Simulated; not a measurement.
# Run report: AlH3Te, single-point calculation

AlH3Te, computed with RKS B3LYP-D4/def2-TZVPP.

The geometry comes from this level: PBE0-D4/def2-TZVP.

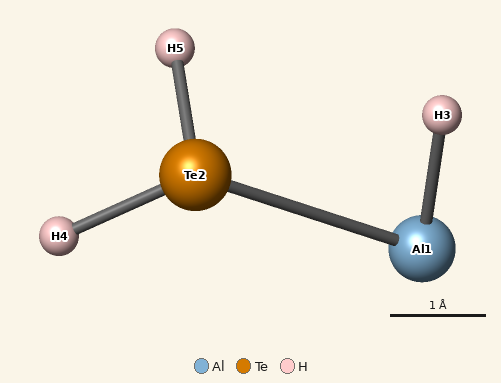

*The structure (ball-and-stick view, seen at a tilt; atoms are numbered from 1 in the order of the input). Sticks mark near contacts.*

Bond lengths as drawn: Al–H 1.69 Å, Al–Te 2.98 Å and H–Te 1.65 to 1.67 Å.

The input:
```yaml
crystal:
  periodic: [false, false, false]
  atoms:
    - {symbol: Al, position_ang: [-0.199360, -1.354187, 0.008187]}
    - {symbol: Te, position_ang: [0.385191, 1.442249, -0.831337]}
    - {symbol: H, position_ang: [-0.816229, -0.173545, 1.053891]}
    - {symbol: H, position_ang: [1.683410, 1.583117, -1.872933]}
    - {symbol: H, position_ang: [1.393729, 1.628085, 0.466876]}
basis:
  gaussian: {orbitals: def2-TZVPP}
hamiltonian: {xc: {name: B3LYP}, dispersion: d4}
```

Machine: 2 threads of Arm Neoverse V1, 23 GiB of memory available, shared host.

Launch command:
```bash
dft run in.yaml --threads 2 --pin off --events-out ev --progress --plain --max-ram 4352MiB
```

The program's output:
```
Functional definition: B3LYP
  name "B3LYP"
  cite "Stephens, Devlin, Chabalowski & Frisch, J. Phys. Chem. 98, 11623 (1994) doi:10.1021/j100096a001"
  cite "Becke, Phys. Rev. A 38, 3098 (1988) doi:10.1103/PhysRevA.38.3098"
  cite "Lee, Yang & Parr, Phys. Rev. B 37, 785 (1988) doi:10.1103/PhysRevB.37.785"
  cite "Vosko, Wilk & Nusair, Can. J. Phys. 58, 1200 (1980) doi:10.1139/p80-159"
  parameter a0 = 0.2
  parameter ax = 0.72
  parameter ac = 0.81
  exchange = (1 - a0 - ax)*slater_x + ax*b88_x + a0*exact_x
  correlation = (1 - ac)*vwn_rpa_c + ac*lyp_c
893 factors; their error is unknown
mean field evaluation 1: about -13940.1429 eV, gradient 1.3e1 eV
mean field evaluation 2: about -13940.4186 eV, gradient 1.1e1 eV
mean field evaluation 4: about -13940.8401 eV, gradient 6.1e-1 eV
mean field evaluation 8: about -13940.9417 eV, gradient 4.1e-1 eV
mean field evaluation 16: about -13940.9419 eV, gradient 2.4e-5 eV
mean field -13940.94186750 eV, -512.3201641207 hartree, gradient 2.4e-5 eV, S^2 0.000000; 0 other end points of the search recorded, 0 dependent functions left out
reference -13940.94210075 eV, -512.3201726924 hartree; 20, 20 occupied and 114, 114 virtual orbitals, 893 factors
Total energy: -13941.12085364 eV, -512.3267417401 hartree
```

Key numbers:

```csv
quantity,value
outcome,converged
total energy,−13941.1209 eV
mean-field energy,−13940.9421 eV
dispersion energy,−0.1788 eV
SCF solution under orbital rotations,stable
wall time,1.4 s (CPU time 2.7 s)
peak memory,0.21 GiB
```
